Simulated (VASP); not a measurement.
**Band-structure calculation, with input and output: MgI2**

- system: MgI2 (P-3m1, 3 atoms in the cell)
- method: DFT, PBE, plane waves, PAW (VASP 6.6.1)

The structure derives from an entry of the Crystallography Open Database. The geometry comes from this level: r2scan-rvv10 (a point of a series of strains).

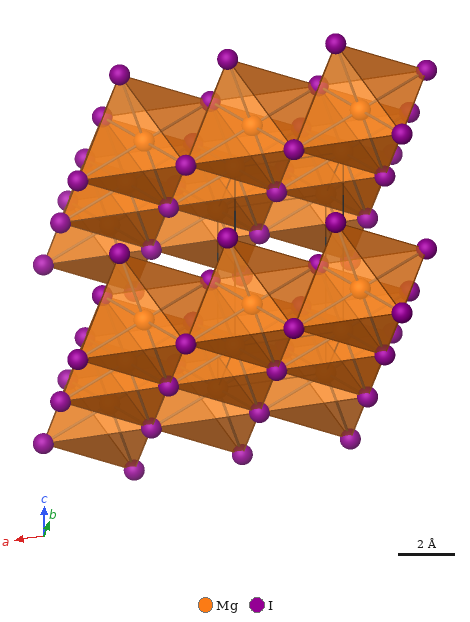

Fig. 1: The structure (polyhedral view of the cell of the calculation, repeated 2 × 2 × 1, seen at an oblique angle; polyhedra are completed across the faces of the cell). An atom can appear more than once, as a periodic image.

Key numbers:

- outcome: converged
- space group (tolerance 0.01 Å): P-3m1 (164)
- electrons treated: 16
- free energy: −7.6992 eV
- Fermi energy: 2.693 eV
- band gap: 3.48 eV
- pressure: 1.07 GPa
- largest force (length of the vector): 0.001 eV/Å
- hardware: 1 CPU thread, shared host
- wall time: 85 s
- peak memory: 0.32 GiB

Notes:

Spin-orbit coupling is left out, which matters for I.

INCAR:
```
ENCUT = 520.000000
SIGMA = 0.020000
EDIFF = 1.00e-07
GGA = PE
PREC = Accurate
IBRION = -1
ISIF = 2
ISMEAR = -1
NBANDS = 15
NELM = 120
NSW = 0
LASPH = .TRUE.
LCHARG = .FALSE.
LWAVE = .FALSE.
LREAL = .FALSE.
```

KPOINTS:
```
KPOINTS created by Atomic Simulation Environment
0
Gamma
12 12 4
0 0 0
```

KPOINTS_OPT:
```
special points
7
Reciprocal
0.0000000000 0.0000000000 0.0000000000 1
0.5000000000 0.0000000000 0.0000000000 1
0.3333333333 0.3333333333 0.0000000000 1
0.0000000000 0.0000000000 0.5000000000 1
0.5000000000 0.0000000000 0.5000000000 1
0.3333333333 0.3333333333 0.5000000000 1
0.0000000000 0.4687500000 0.3229170000 1
```

POSCAR:
```
Mg I
 1.0000000000000000
     4.1566377954664446   -0.0000000000290725    0.0000000000000000
    -2.0783188977080447    3.5997539252190229   -0.0000000000000000
     0.0000000000000000    0.0000000000000000    6.8756120273925765
 Mg  I
   1   2
Cartesian
 -0.0000000000000000 -0.0000000000000000 -0.0000000000000000
  0.0000000000167849  2.3998359501363242  1.6678445694223627
  2.0783188977416147  1.1999179750536257  5.2077674579702133
```

Command:
```bash
mpirun -np 1 vasp_std
```

OSZICAR:
```
N       E                     dE             d eps       ncg     rms          rms(c)
DAV:   1     0.744258534625E+02    0.74426E+02   -0.57744E+03  2078   0.837E+02
DAV:   2    -0.209436172913E+01   -0.76520E+02   -0.69789E+02  2953   0.131E+02
DAV:   3    -0.774374684493E+01   -0.56494E+01   -0.56281E+01  2756   0.408E+01
DAV:   4    -0.784956188498E+01   -0.10582E+00   -0.10581E+00  2832   0.665E+00
DAV:   5    -0.785088483315E+01   -0.13229E-02   -0.13229E-02  2855   0.687E-01    0.401E+00
DAV:   6    -0.772465974788E+01    0.12623E+00   -0.11113E-01  2392   0.170E+00    0.273E+00
DAV:   7    -0.770085703541E+01    0.23803E-01   -0.12006E-01  2469   0.173E+00    0.745E-01
DAV:   8    -0.769909710474E+01    0.17599E-02   -0.76282E-03  2343   0.499E-01    0.263E-01
DAV:   9    -0.769924323392E+01   -0.14613E-03   -0.10092E-03  2847   0.188E-01    0.943E-02
DAV:  10    -0.769922957816E+01    0.13656E-04   -0.34880E-05  2588   0.410E-02    0.365E-02
DAV:  11    -0.769923516255E+01   -0.55844E-05   -0.13768E-05  2581   0.232E-02    0.214E-02
DAV:  12    -0.769923575584E+01   -0.59329E-06   -0.57272E-07  2756   0.447E-03    0.817E-03
DAV:  13    -0.769923590234E+01   -0.14650E-06   -0.33580E-08  1952   0.120E-03    0.487E-03
DAV:  14    -0.769923622923E+01   -0.32689E-06   -0.30513E-07  2406   0.347E-03    0.368E-03
DAV:  15    -0.769923618179E+01    0.47436E-07   -0.10505E-08  2043   0.654E-04
   1 F= -.76992362E+01 E0= -.76992362E+01  d E =-.839098E-11
       N       E                     dE             ncg
DAV:   1     0.186062614974E+04   -0.23071E+04      210
DAV:   2     0.133734969504E+04   -0.52328E+03      284
DAV:   3     0.130029091121E+04   -0.37059E+02      294
DAV:   4     0.129960502002E+04   -0.68589E+00      255
DAV:   5     0.129959302954E+04   -0.11990E-01      280
DAV:   6     0.129959244336E+04   -0.58618E-03      306
DAV:   7     0.129959242352E+04   -0.19844E-04      287
DAV:   8     0.129959242235E+04   -0.11669E-05      226
DAV:   9     0.129959242228E+04   -0.72550E-07      219
```

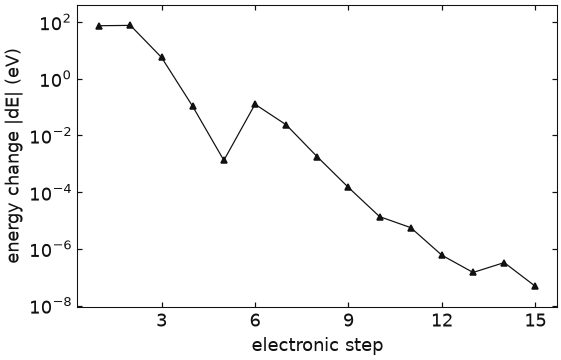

Fig. 2: Convergence of the self-consistent field: energy change |dE| against the electronic step. It takes 15 electronic steps. The density is held fixed in the first few steps, and dE rises again when its update begins.

Parts of OUTCAR:
```
k-points           NKPTS =     69   k-points in BZ     NKDIM =     69   number of bands    NBANDS=     15

   NELECT =      16.0000    total number of electrons

   dimension x,y,z NGX =    32 NGY =   32 NGZ =   54
   dimension x,y,z NGXF=    64 NGYF=   64 NGZF=  108

  energy-cutoff  :      520.00
  volume of cell :      102.88
      direct lattice vectors                 reciprocal lattice vectors
     4.156637795 -0.000000000  0.000000000     0.240579057  0.138898383  0.000000000
    -2.078318898  3.599753925  0.000000000     0.000000000  0.277796766  0.000000000
     0.000000000  0.000000000  6.875612027     0.000000000  0.000000000  0.145441598

 k-points in reciprocal lattice and weights: KPOINTS created by Atomic Simulation Env
   0.00000000  0.00000000  0.00000000       0.002
   0.08333333  0.00000000  0.00000000       0.010
   0.16666667  0.00000000  0.00000000       0.010
   0.25000000  0.00000000  0.00000000       0.010
   0.33333333  0.00000000  0.00000000       0.010
   0.41666667  0.00000000  0.00000000       0.010
   0.50000000  0.00000000  0.00000000       0.005
   0.08333333  0.08333333  0.00000000       0.010
   0.16666667  0.08333333  0.00000000       0.021
   0.25000000  0.08333333  0.00000000       0.021
   0.33333333  0.08333333  0.00000000       0.021
   0.41666667  0.08333333  0.00000000       0.021
   0.16666667  0.16666667  0.00000000       0.010
   0.25000000  0.16666667  0.00000000       0.021
   0.33333333  0.16666667  0.00000000       0.021
   0.41666667  0.16666667  0.00000000       0.010
   0.25000000  0.25000000  0.00000000       0.010
   0.33333333  0.25000000  0.00000000       0.021
   0.33333333  0.33333333  0.00000000       0.003
   0.00000000  0.00000000  0.25000000       0.003
   0.08333333  0.00000000  0.25000000       0.010
  -0.00000000  0.08333333  0.25000000       0.010
   0.16666667  0.00000000  0.25000000       0.010
   0.00000000  0.16666667  0.25000000       0.010
   0.25000000  0.00000000  0.25000000       0.010
   0.00000000  0.25000000  0.25000000       0.010
   0.33333333  0.00000000  0.25000000       0.010
   0.00000000  0.33333333  0.25000000       0.010
   0.41666667  0.00000000  0.25000000       0.010
  -0.00000000  0.41666667  0.25000000       0.010
   0.50000000  0.00000000  0.25000000       0.010
   0.08333333  0.08333333  0.25000000       0.021
   0.16666667  0.08333333  0.25000000       0.021
  -0.08333333  0.25000000  0.25000000       0.021
   0.25000000  0.08333333  0.25000000       0.021
  -0.08333333  0.33333333  0.25000000       0.021
   0.33333333  0.08333333  0.25000000       0.021
  -0.08333333  0.41666667  0.25000000       0.021
   0.41666667  0.08333333  0.25000000       0.021
  -0.08333333  0.50000000  0.25000000       0.021
   0.16666667  0.16666667  0.25000000       0.021
   0.25000000  0.16666667  0.25000000       0.021
  -0.16666667  0.41666667  0.25000000       0.021
   0.33333333  0.16666667  0.25000000       0.021
  -0.16666667  0.50000000  0.25000000       0.021
   0.41666667  0.16666667  0.25000000       0.021
   0.25000000  0.25000000  0.25000000       0.021
   0.33333333  0.25000000  0.25000000       0.021
  -0.25000000 -0.41666667  0.25000000       0.021
   0.33333333  0.33333333  0.25000000       0.007
   0.00000000  0.00000000  0.50000000       0.002
   0.08333333  0.00000000  0.50000000       0.010
   0.16666667  0.00000000  0.50000000       0.010
   0.25000000  0.00000000  0.50000000       0.010
   0.33333333  0.00000000  0.50000000       0.010
   0.41666667  0.00000000  0.50000000       0.010
   0.50000000  0.00000000  0.50000000       0.005
   0.08333333  0.08333333  0.50000000       0.010
   0.16666667  0.08333333  0.50000000       0.021
   0.25000000  0.08333333  0.50000000       0.021
   0.33333333  0.08333333  0.50000000       0.021
   0.41666667  0.08333333  0.50000000       0.021
   0.16666667  0.16666667  0.50000000       0.010
   0.25000000  0.16666667  0.50000000       0.021
   0.33333333  0.16666667  0.50000000       0.021
   0.41666667  0.16666667  0.50000000       0.010
   0.25000000  0.25000000  0.50000000       0.010
   0.33333333  0.25000000  0.50000000       0.021
   0.33333333  0.33333333  0.50000000       0.003

 E-fermi :   2.6935

 k-point     1 :       0.0000    0.0000    0.0000
  band No.  band energies     occupation
      1      -9.7839      2.00000
      2      -9.0773      2.00000
      3      -1.2451      2.00000
      4       1.8278      2.00000
      5       1.8278      2.00000
      6       2.2070      2.00000
      7       2.2070      2.00000
      8       2.2884      2.00000
      9       5.9672      0.00000
     10       7.0497      0.00000
     11       8.9681      0.00000
     12       8.9681      0.00000
     13       9.7570      0.00000
     14      10.4281      0.00000
     15      10.4281      0.00000

 k-point     2 :       0.0833    0.0000    0.0000
  band No.  band energies     occupation
      1      -9.7475      2.00000
      2      -9.0581      2.00000
      3      -1.1943      2.00000
      4       1.5292      2.00000
      5       1.7323      2.00000
      6       1.9356      2.00000
      7       2.2021      2.00000
      8       2.2663      2.00000
      9       6.2853      0.00000
     10       7.3435      0.00000
     11       8.5987      0.00000
     12       9.0833      0.00000
     13       9.9881      0.00000
     14      10.1674      0.00000
     15      10.5472      0.00000

 k-point     3 :       0.1667    0.0000    0.0000
  band No.  band energies     occupation
      1      -9.6435      2.00000
      2      -9.0064      2.00000
      3      -1.0523      2.00000
      4       0.8436      2.00000
      5       1.3573      2.00000
      6       1.5190      2.00000
      7       2.1521      2.00000
      8       2.1888      2.00000
      9       6.8356      0.00000
     10       7.6779      0.00000
     11       8.4754      0.00000
     12       9.3303      0.00000
     13       9.4788      0.00000
     14      10.2808      0.00000
     15      10.8176      0.00000

 k-point     4 :       0.2500    0.0000    0.0000
  band No.  band energies     occupation
      1      -9.4878      2.00000
      2      -8.9392      2.00000
      3      -0.8702      2.00000
      4       0.1207      2.00000
      5       0.7541      2.00000
      6       1.2823      2.00000
      7       2.0388      2.00000
      8       2.0525      2.00000
      9       6.7571      0.00000
     10       7.7332      0.00000
     11       8.6336      0.00000
     12       9.4390      0.00000
     13       9.4396      0.00000
     14      10.3203      0.00000
     15      11.2392      0.00000

 k-point     5 :       0.3333    0.0000    0.0000
  band No.  band energies     occupation
      1      -9.3086      2.00000
      2      -8.8824      2.00000
      3      -0.8838      2.00000
      4      -0.3052      2.00000
      5       0.3338      2.00000
      6       1.0803      2.00000
      7       1.8081      2.00000
      8       1.9416      2.00000
      9       6.3290      0.00000
     10       7.7439      0.00000
     11       8.2060      0.00000
     12       9.3611      0.00000
     13       9.8663      0.00000
     14      11.0128      0.00000
     15      11.3473      0.00000

 [... the levels of 63 k-points are left out ...]

 k-point    69 :       0.3333    0.3333    0.5000
  band No.  band energies     occupation
      1      -8.9034      2.00000
      2      -8.9034      2.00000
      3      -0.8800      2.00000
      4      -0.4759      2.00000
      5      -0.4759      2.00000
      6       0.0769      2.00000
      7       1.7384      2.00000
      8       1.7384      2.00000
      9       7.0773      0.00000
     10       8.0506      0.00000
     11       8.0506      0.00000
     12       9.6244      0.00000
     13      10.5890      0.00000
     14      10.8561      0.00000
     15      11.0862      0.00000

  Total        0.6419643      0.6419643      0.7858283      0.0000000     -0.0000000     -0.0000000
  in kB        9.9975842      9.9975842     12.2380411      0.0000000     -0.0000000     -0.0000000
  external PRESSURE =      10.7444032 kB  Pullay stress =       0.0000000 kB

 POSITION                                       TOTAL-FORCE (eV/Angst)
 -----------------------------------------------------------------------------------
      0.00000      0.00000      0.00000         0.000000     -0.000000      0.000000
      0.00000      2.39984      1.66784         0.000000      0.000000      0.001282
      2.07832      1.19992      5.20777        -0.000000      0.000000     -0.001282
 -----------------------------------------------------------------------------------
    total drift:                               -0.000000      0.000000     -0.000000

  FREE ENERGIE OF THE ION-ELECTRON SYSTEM (eV)
  ---------------------------------------------------
  free  energy   TOTEN  =        -7.6992361818 eV

  energy  without entropy=       -7.6992361818  energy(sigma->0) =       -7.69923618
```

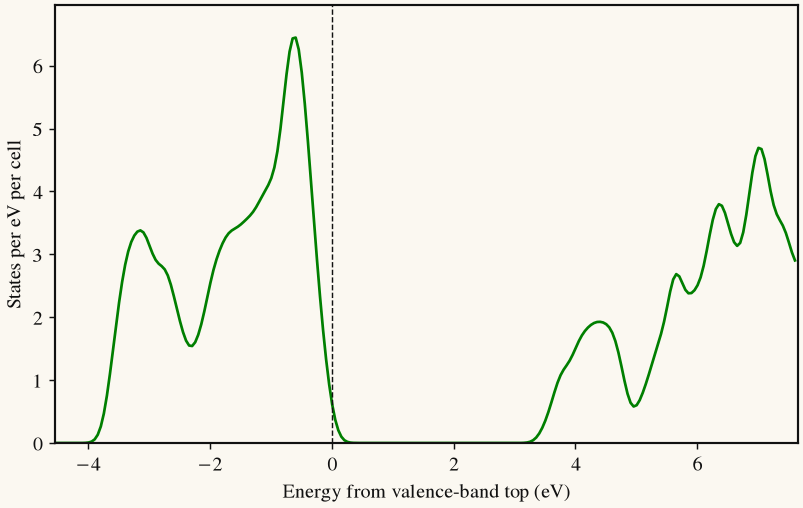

Fig. 3: Density of states (the curve is built from the levels of the k mesh with Gaussians 0.3 eV wide, which also blur the band edges), with energies from the valence-band top. There is a gap of 3.48 eV on the k-point mesh. Small ripples come from the finite k-point mesh.

Hardware: one MPI rank of Intel Xeon Platinum 8488C. The machine was shared with other jobs.
